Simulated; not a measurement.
# Run report: LiSi2H3F (charge −1), single-point calculation

The run: single-point calculation of LiSi2H3F, charge −1, SMILES [Li][Si-](F)[SiH3]. Method and program: RKS B3LYP-D4/def2-TZVPPD.

The geometry is a minimum found at another level. The geometry comes from this level: PBE0-D4/def2-TZVPD.

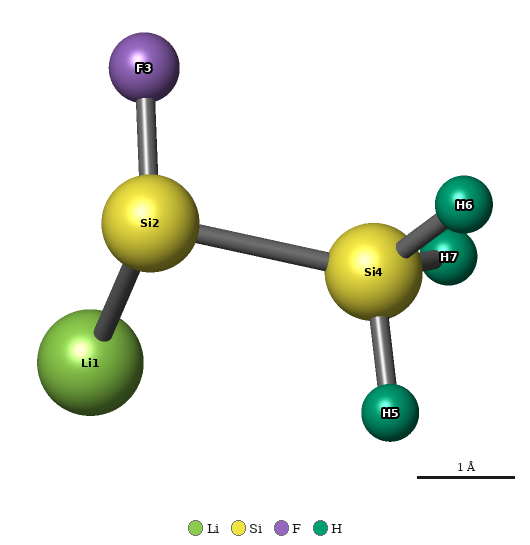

Fig. 1: The structure (ball-and-stick view, seen at a tilt; atoms are numbered from 1 in the order of the input). Sticks mark near contacts. Bond lengths as drawn: F–Si 1.68 Å, H–Si 1.51 to 1.52 Å, Li–Si 2.61 Å and Si–Si 2.39 Å.

The input
```yaml
crystal:
  periodic: [false, false, false]
  atoms:
    - {symbol: Li, position_ang: [-1.186909, 0.060865, -2.569018]}
    - {symbol: Si, position_ang: [-1.451658, -0.735697, -0.098698]}
    - {symbol: F, position_ang: [-2.368126, 0.425716, 0.702731]}
    - {symbol: Si, position_ang: [0.774098, -0.003469, 0.383658]}
    - {symbol: H, position_ang: [1.699906, -0.948067, -0.343601]}
    - {symbol: H, position_ang: [1.180980, -0.162686, 1.836489]}
    - {symbol: H, position_ang: [1.351709, 1.363338, 0.088439]}
basis:
  gaussian: {orbitals: "def2-TZVPPD.json"}
total_charge: -1
hamiltonian: {xc: {name: B3LYP}, dispersion: d4}
```

Run as:
```bash
dft run in.yaml --threads 2 --pin off --events-out ev --progress --plain --max-ram 4352MiB
```

What the program printed
```
Functional definition: B3LYP
  name "B3LYP"
  cite "Stephens, Devlin, Chabalowski & Frisch, J. Phys. Chem. 98, 11623 (1994) doi:10.1021/j100096a001"
  cite "Becke, Phys. Rev. A 38, 3098 (1988) doi:10.1103/PhysRevA.38.3098"
  cite "Lee, Yang & Parr, Phys. Rev. B 37, 785 (1988) doi:10.1103/PhysRevB.37.785"
  cite "Vosko, Wilk & Nusair, Can. J. Phys. 58, 1200 (1980) doi:10.1139/p80-159"
  parameter a0 = 0.2
  parameter ax = 0.72
  parameter ac = 0.81
  exchange = (1 - a0 - ax)*slater_x + ax*b88_x + a0*exact_x
  correlation = (1 - ac)*vwn_rpa_c + ac*lyp_c
1160 factors; their error is unknown
mean field evaluation 1: about -18728.2740 eV, gradient 2.6e1 eV
mean field evaluation 2: about -18726.6898 eV, gradient 4.4e1 eV
mean field evaluation 4: about -18729.9285 eV, gradient 2.4e0 eV
mean field evaluation 8: about -18729.9609 eV, gradient 2.3e-1 eV
mean field evaluation 16: about -18729.9904 eV, gradient 1.8e-4 eV
mean field -18729.99039286 eV, -688.3144512941 hartree, gradient 3.9e-5 eV, S^2 0.000000; 0 other end points of the search recorded, 0 dependent functions left out
reference -18729.99068311 eV, -688.3144619607 hartree; 22, 22 occupied and 187, 187 virtual orbitals, 1160 factors
Total energy: -18730.30047435 eV, -688.3258465788 hartree
```

Results in brief

```json
{"quantity": "outcome", "value": "converged"}
{"quantity": "total energy", "value": "−18730.3005 eV"}
{"quantity": "mean-field energy", "value": "−18729.9907 eV"}
{"quantity": "dispersion energy", "value": "−0.3098 eV"}
{"quantity": "SCF solution under orbital rotations", "value": "stable"}
{"quantity": "hardware", "value": "2 threads of Arm Neoverse V1, 23 GiB of memory available, shared host"}
{"quantity": "wall time", "value": "4.9 s (CPU time 8.9 s)"}
{"quantity": "peak memory", "value": "0.36 GiB"}
```
